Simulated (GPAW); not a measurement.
Consider CaNi2P2 (I4/mmm).

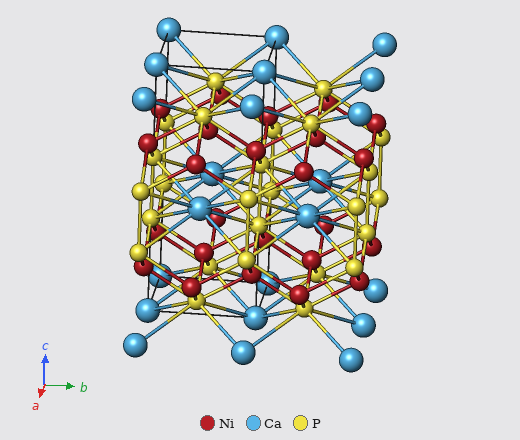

The structure (nickel red, calcium blue, phosphorus yellow). 2×2×1 conventional cells are drawn. Some periodic images of atoms are drawn too.

```
Ni Ca P
1.0
    -1.94466    1.94466    4.65563
     1.94466   -1.94466    4.65563
     1.94466    1.94466   -4.65563
Ni Ca P
2 1 2
Direct
  0.25000 0.75000 0.50000
  0.75000 0.25000 0.50000
  0.00000 0.00000 0.00000
  0.37561 0.37561 0.00000
  0.62439 0.62439 0.00000
```

Absorber: atom 1, with 4 P at 2.27 Å (tetrahedral, site symmetry -4m2). Method: GPAW, LDA, excited-electron core hole (neutral cell), 10-atom cell with 5.4 Å between holes, 4×4×4 k points, dipole transitions, Gaussian full width 1.44 eV up to 4 eV, rising linearly to 3.5 eV at 25 eV.

Q: Where do the maxima of the Ni K edge fall?

Main maxima up to 30 eV above the zero (height): 4.0 eV (0.82), 8.4 eV (1.29), 13.8 eV (1.49) and 29.4 eV (1.70). A K edge sees empty p states, which here mix into the lowest empty bands, so that weight starts at the zero. The total-energy difference is 8312.13 eV. The tabulated edge of the element is 8333 eV. The functional leaves an error in such absolute values: in the free atom LDA prices this hole 17.6 eV below PBE (computed apart), and PBE is itself good to a few eV.

The Ni K spectrum (energy from the lowest empty level; intensity scaled to a mean of 1 over the first 20 eV; polarised curves are means over the symmetry-equivalent atoms):

| E (eV) | isotropic | ε ⊥ c | ε ∥ c |
| --- | --- | --- | --- |
| -2.0 | 0.00 | 0.00 | 0.00 |
| -0.5 | 0.08 | 0.07 | 0.10 |
| 1.0 | 0.35 | 0.39 | 0.25 |
| 2.5 | 0.43 | 0.38 | 0.53 |
| 4.0 | 0.82 | 0.83 | 0.79 |
| 5.5 | 0.69 | 0.71 | 0.64 |
| 7.0 | 1.07 | 1.10 | 1.02 |
| 8.5 | 1.29 | 1.15 | 1.55 |
| 10.0 | 1.13 | 1.17 | 1.03 |
| 11.5 | 1.09 | 1.19 | 0.89 |
| 13.0 | 1.37 | 1.36 | 1.40 |
| 14.5 | 1.43 | 1.35 | 1.58 |
| 16.0 | 1.22 | 1.12 | 1.42 |
| 17.5 | 1.15 | 1.16 | 1.13 |
| 19.0 | 1.08 | 1.18 | 0.89 |
| 20.5 | 0.99 | 1.09 | 0.78 |
| 22.0 | 0.98 | 1.05 | 0.84 |
| 23.5 | 1.01 | 1.03 | 0.97 |
| 25.0 | 1.03 | 0.99 | 1.10 |
| 26.5 | 1.24 | 1.19 | 1.32 |
| 28.0 | 1.54 | 1.54 | 1.56 |
| 29.5 | 1.70 | 1.74 | 1.61 |
| 31.0 | 1.51 | 1.52 | 1.48 |

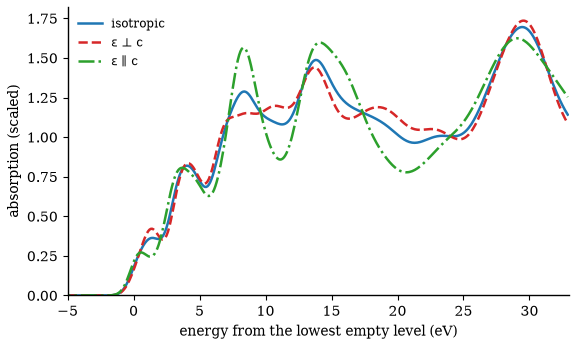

The Ni K edge.

The hole lies in one spin channel, while the script sums the empty states of both and takes the lower zero; where the two channels are split, this blurs and shifts the curve. Quadrupole 1s→3d transitions, which feed the pre-edge, are not in the dipole spectrum. The starting moments shrank to 0.00 μB or less, so this is hardly a magnetic state. The holes are only 5.4 Å apart, so the shape is probably not converged with cell size; no larger cell was run here. The mesh is coarse (0.33 Å⁻¹ between points), so small maxima may be mesh ripples. Lifetime broadening is put in by hand, and intensities beyond about 20 eV depend on it and on the partial waves. The structure is a computed Materials Project entry and may be a hypothetical form.

Wall times of the underlying runs (GPAW, LDA, spin-polarised, CaNi2P2, cutoff 430 eV), all on 4 MPI ranks of AMD EPYC 9R45 (Zen 5), shared host:

| run | atoms | k-mesh | spectrum's k-mesh | empty bands | core hole | wall time |
| --- | --- | --- | --- | --- | --- | --- |
| SCF | 5 | 9×9×9 | – | – | – | 37 s |
| core-level spectrum | 10 | 4×4×3 | 4×4×4 | 107 | XCH | 82 s |

[Banner, clock and machine lines of the logs are left out without a mark of their own.]

[Logs are printed without paths, hosts, clocks, repeated set-up lines and the standing remarks that a program may print on its own settings, such as how far it seeks lower states.]

[Hosts, paths, dates, database ids (printed as entryN), source tags and the programs' standing remarks are cut or masked in the printed files.]

[Lists of maxima count a maximum above −3 eV only where it reaches 4 % of the highest in the window and stands out from its surroundings by 2 % of it (1.5 % where it reaches 55 %); shoulders and weaker maxima are passed over, and of the rest the first, up to two pre-edge ones and the few strongest are named.]
